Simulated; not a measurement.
# Magnetic order in a calculation of MnIn₂Te₄

MnIn₂Te₄ (space group I4̄2m, No. 121). Collinear spins, PBE. Red arrows stand for moments up, blue ones for moments down; the arrows' direction in space is only a way to draw them. Other atoms are drawn small. Thin lines mark a cell that repeats in the calculation.

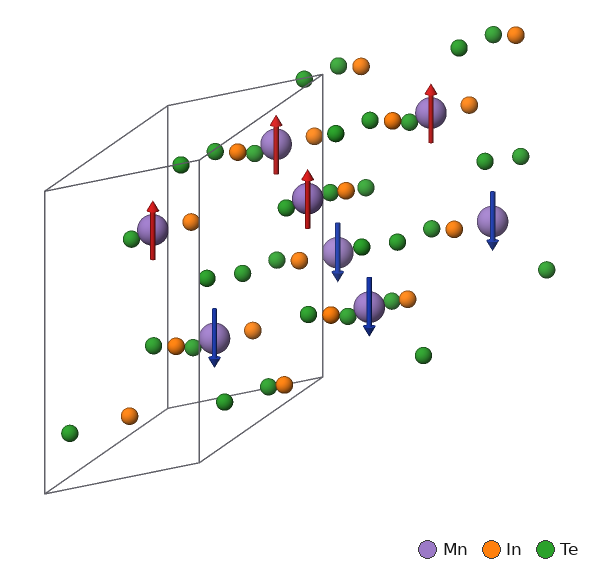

The Mn atoms carry 4.20 μB each, as the program attributes them to the atoms. Counted once each, as many moments point up as down, so the order is antiferromagnetic; the picture shows some atoms more than once. Seen from any one Mn atom, of the 4 Mn at 6.27 Å, 2 are parallel and 2 antiparallel. One run doesn't tell whether another order has a lower energy.

Measured cost: 2 min on 4 threads of Arm Neoverse V1, shared host (SCF, PBE, spin-polarised, MnIn2Te4, 14 atoms, k-mesh 6×3×6, cutoff 420 eV).
